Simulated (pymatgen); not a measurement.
# X-ray and neutron powder patterns of Cs₂NaCrF₆

Cs₂NaCrF₆ in the trigonal space group R3̄m; a = 6.243 Å and c = 30.000 Å. The two patterns below are simulations from the same structure, for Co Kα radiation (1.7903 Å) and neutrons of 1.622 Å (without magnetic scattering). The axis d doesn’t depend on the wavelength, so lines of the same planes stand at the same place.

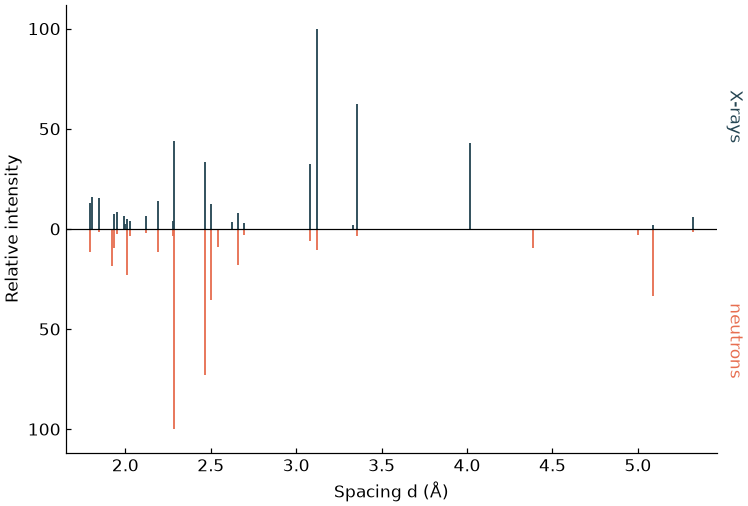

In the range that both cover, (110) (d = 3.122 Å) is the strongest line with X-rays and (027) (d = 2.286 Å) with neutrons. (027) goes from 44 % with X-rays to 100 % with neutrons. (110) goes from 100 % with X-rays to 10 % with neutrons. X-rays scatter from electrons, so Cs with 55 of them outweighs F with 9, and the atoms' scattering falls off towards small d. Neutrons scatter from nuclei, without such a fall-off, and with scattering lengths that have nothing to do with the number of electrons: 5.4 fm for Cs, 3.6 fm for Cr, 3.6 fm for Na and 5.7 fm for F. The X-ray pattern was computed with B factors of 1.0 to 2.3 Å², the neutron pattern with the atoms at rest. Both patterns are scaled to their strongest line in the range shown, and some weak lines are left out.

Wall times of the underlying runs (pymatgen, Cs2NaCrF6), all on 1 thread of AMD EPYC 7R43 (Zen 3), shared host:

| run | wall time |
| --- | --- |
| X-ray powder pattern | 4.3 s |
| neutron powder pattern | 4.8 s |
